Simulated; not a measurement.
**SiH3+ (singlet): inputs that go wrong at distance Si1–H3 = 2.050 Å**

2 inputs are run for SiH3+ (singlet) as typed; the log has to tell whether the result can be used and what must change.

The runs use an electronic-structure code, Gaussian basis; the settings change from run to run.

### Step 1. The geometry

The geometry derives from a PBE0/def2-TZVP stationary point (not a proven minimum). One bond is set to the value named and the two fragments are kept rigid.

4 atoms, charge 1, spin multiplicity 1.

Atoms are counted from 1 here; the program's logs count them from 0.

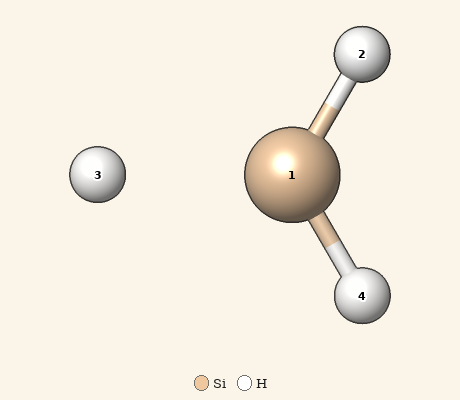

The structure; silicon light orange, hydrogen white; atoms are numbered from 1 in the order of the file.

### Step 2. Try 1

in.yaml

```yaml
crystal:
  periodic: [false, false, false]
  atoms:
    - {symbol: Si, position_ang: [0.009520, -0.016127, 0.000037]}
    - {symbol: H, position_ang: [1.481463, -0.001899, -0.000059]}
    - {symbol: H, position_ang: [-1.032593, 1.749231, -0.004009]}
    - {symbol: H, position_ang: [-0.714130, -1.297977, 0.003038]}
basis:
  gaussian: {orbitals: aug-cc-pVTZ}
total_charge: 1
magnetization: {spin_polarized: false}
correlation: {method: ccsdtq, electrons: all}
scf: {lower_state_search: full}
```

The run is started by

```bash
$ dft run in.yaml --threads 1 --pin off --events-out ev --progress --plain --max-ram 2393MiB
```

The program printed:

```text
Functional definition: HF
  name "HF"
  cite "Fock, Z. Phys. 61, 126 (1930) doi:10.1007/BF01340294"
  parent pbe
  exchange = exact_x
  correlation = 0
1378 factors; integrals over basis functions are off by at most 2.1e-7 eV
mean field evaluation 1: about -7898.9368 eV, gradient 8.4e0 eV
mean field evaluation 2: about -7898.9390 eV, gradient 8.4e0 eV
mean field evaluation 4: about -7899.3535 eV, gradient 2.7e-1 eV
mean field evaluation 8: about -7899.3540 eV, gradient 3.7e-4 eV
mean field evaluation 16: about -7899.3540 eV, gradient 7.7e-7 eV
mean field -7899.35404710 eV, -290.2959068565 hartree, gradient 7.7e-7 eV, S^2 0.000000; 0 other end points of the search recorded, 0 dependent functions left out
reference -7899.35404710 eV, -290.2959068565 hartree; 8, 8 occupied and 111, 111 virtual orbitals, 1378 factors
Error: with its amplitudes the run needs 417.90 GiB of memory by its plan, which may be too low or too high, and 2.33 GiB are given
refused for memory
```

It took 2.8 s on 1 thread of Intel Xeon Platinum 8259CL at 2.50GHz, shared host.

Diagnosis: The run was refused for memory. The method is too large for the memory allowed. Fix: freeze cores, shrink the basis or take a lower level.

### Step 3. Try 2

in.yaml

```yaml
crystal:
  periodic: [false, false, false]
  atoms:
    - {symbol: Si, position_ang: [0.009520, -0.016127, 0.000037]}
    - {symbol: H, position_ang: [1.481463, -0.001899, -0.000059]}
    - {symbol: H, position_ang: [-1.032593, 1.749231, -0.004009]}
    - {symbol: H, position_ang: [-0.714130, -1.297977, 0.003038]}
basis:
  gaussian: {orbitals: "6-31++G**"}
total_charge: 1
magnetization: {spin_polarized: false}
hamiltonian: {pseudopotentials: {relativity: scalar}}
correlation: {method: sc_nevpt2, electrons: valence}
output: {forces: true}
```

The command is unchanged.

The program printed:

```text
Error: this correlation method needs an active space: name one as the reference
```

Wall time 0.03 s (1 thread of Intel Xeon Platinum 8259CL at 2.50GHz, shared host).

**Diagnosis.** The run was refused. This method needs an active space and has none. Cure: add an active_space block.

### Step 4. How the runs ended

| try | level | ended | cause | time |
| --- | --- | --- | --- | --- |
| 1 | CCSDTQ on RHF/aug-cc-pVTZ | out of memory | the method is too large for the memory allowed | 2.8 s |
| 2 | 'sc_nevpt2'/6-31++G** | refused | this method needs an active space and has none | 0.03 s |

1 out of memory, 1 refused.
